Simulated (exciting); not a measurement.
Two BSE runs for the Ba L₃ edge of Ba2ZnN2, space group I4/mmm. Run A: exciting, all-electron LAPW+lo, LDA, exchange and screened direct term (singlet BSE), 2×2×3 shifted k points, 62 conduction bands, |G+q| up to 3 bohr⁻¹ (2 in the exchange term), full RPA screening with nempty = 94, Lorentzian half width 1.66 eV. Run B differs in one setting: k mesh, kernel cutoff, basis, band set, screening or width.

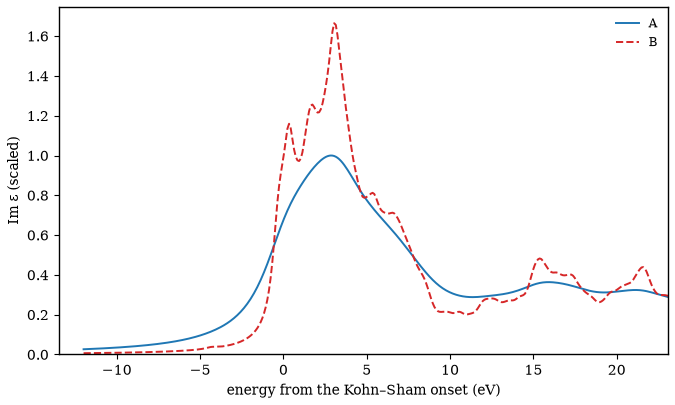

Energy from the Kohn–Sham onset, core level to the lowest empty state found on the meshes used; one zero for both, scaled to A's maximum.

Which is the likeliest?

The half width (eV) from 1.66 to 0.41. The spectrum differs from run A by 32 % r.m.s. The highest maximum lies at 3.0 eV (1.66), against 2.8 eV (1.00). Only the width of each line changes; the area stays. A table step wider than the lines misses their tops. Other settings could leave a like mark; this is the change that was made.

Wall times in the study that this comes from, which may hold more runs than are used here (exciting, LDA, LAPW, Ba2ZnN2, 5 atoms), on shared hosts:

| run | k-mesh | empty bands | hardware | runs | wall time |
| --- | --- | --- | --- | --- | --- |
| SCF | 3×3×4 | – | 4 MPI ranks of Intel Xeon at 2.70GHz | 2 | 6 to 6.1 min each |
| core-level BSE | 2×2×3 | 62 | 4 MPI ranks of Intel Xeon at 2.70GHz | 1 | 29 min |
| core-level BSE, from stored matrix elements | 2×2×3 | 62 | 4 threads of Intel Xeon at 2.70GHz | 1 | 27 s |

Each time is that of one step. Some steps read the files of earlier runs, which need not all be listed here.

[Hosts, paths, dates, database ids (printed as entryN), source tags and the programs' standing remarks are cut or masked in the printed files.]
